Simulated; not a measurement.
**Single-point calculation of CH3Al2N**

- system: CH3Al2N
- method: RKS wB97M-V/def2-TZVPP

The geometry comes from this level: PBE0-D4/def2-TZVP.

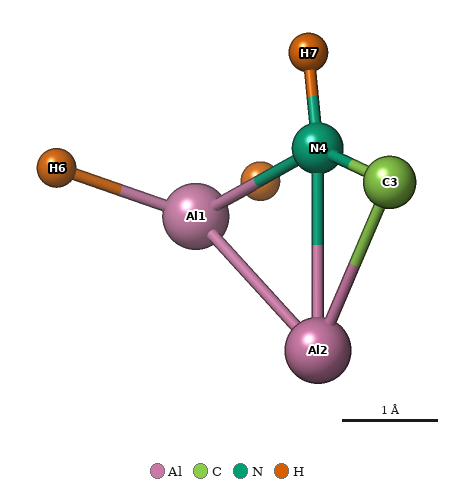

*The structure (ball-and-stick view, seen at a tilt; atoms are numbered from 1 in the order of the input). Sticks mark near contacts.*

Input file
```yaml
crystal:
  periodic: [false, false, false]
  atoms:
    - {symbol: Al, position_ang: [-0.848460, 0.931072, -0.299309]}
    - {symbol: Al, position_ang: [-0.495657, -1.553008, 0.209048]}
    - {symbol: C, position_ang: [1.495662, -1.116715, 0.616843]}
    - {symbol: N, position_ang: [0.963604, 0.002461, 0.297509]}
    - {symbol: H, position_ang: [-0.628430, 1.471960, -1.778675]}
    - {symbol: H, position_ang: [-1.269831, 1.922945, 0.870361]}
    - {symbol: H, position_ang: [1.556259, 0.848386, 0.296987]}
basis:
  gaussian: {orbitals: def2-TZVPP}
hamiltonian: {xc: {name: wB97M-V}}
```

Launched with:
```bash
dft run in.yaml --threads 2 --pin off --events-out ev --progress --plain --max-ram 4352MiB
```

Output
```
Functional definition: wB97M-V
  name "wB97M-V"
  cite "Mardirossian & Head-Gordon, J. Chem. Phys. 144, 214110 (2016) doi:10.1063/1.4952647"
  cite "Becke, J. Chem. Phys. 107, 8554 (1997) doi:10.1063/1.475007"
  cite "Vydrov & Van Voorhis, J. Chem. Phys. 133, 244103 (2010) doi:10.1063/1.3521275"
  # Of w^i u^j: cxij and so on, Table III.
  parameter omega = 0.3/bohr
  parameter cx = 0.15
  parameter cx01 = 1.007
  parameter cx10 = 0.259
  parameter css00 = 0.443
  parameter css04 = -1.437
  parameter css10 = -4.535
  parameter css20 = -3.390
  parameter css43 = 4.278
  parameter cos00 = 1.000
  parameter cos10 = 1.358
  parameter cos20 = 2.924
  parameter cos21 = -8.812
  parameter cos60 = -1.390
  parameter cos61 = 9.142
  parameter b = 6.0
  parameter c = 0.01
  gx(w, u) = 1 - cx + cx01*u + cx10*w
  gss(w, u) = css00 + css04*u^4 + css10*w + css20*w^2 + css43*w^4*u^3
  gos(w, u) = cos00 + cos10*w + (cos20 + cos21*u)*w^2 + (cos60 + cos61*u)*w^6
  exchange = spin_sum(e_x_unif_sr(omega)*gx(b97_w, b97_u_x)) + cx*exact_x_sr(omega) + exact_x_lr(omega)
  correlation = spin_sum(e_c_pw_mod_same_spin*gss(b97_w, b97_u_same))
      + integral(e_c_pw_mod_opposite_spin*gos(b97_w_opposite, b97_u_opposite)) + vv10(b, c)
1056 factors; their error is unknown
258 factors; integrals over basis functions are off by at most 1.1e-5 eV
mean field evaluation 1: about -15760.7357 eV, gradient 4.7e1 eV
mean field evaluation 2: about -15757.9686 eV, gradient 5.8e1 eV
mean field evaluation 4: about -15766.2039 eV, gradient 1.0e0 eV
mean field evaluation 8: about -15766.2250 eV, gradient 7.5e-2 eV
mean field evaluation 16: about -15766.2251 eV, gradient 6.3e-5 eV
mean field -15766.22505247 eV, -579.3980839472 hartree, gradient 2.3e-5 eV, S^2 0.000000; 0 other end points of the search recorded, 0 dependent functions left out
reference -15766.22510375 eV, -579.3980858317 hartree; 21, 21 occupied and 167, 167 virtual orbitals, 1056 factors
Total energy: -15766.22510375 eV, -579.3980858317 hartree
```

Results in brief

```json
{"quantity": "outcome", "value": "converged"}
{"quantity": "total energy", "value": "−15766.2251 eV"}
{"quantity": "SCF solution under orbital rotations", "value": "stable"}
{"quantity": "hardware", "value": "2 threads of Arm Neoverse V1, 23 GiB of memory available, shared host"}
{"quantity": "wall time", "value": "12 s (CPU time 22 s)"}
{"quantity": "peak memory", "value": "0.53 GiB"}
```
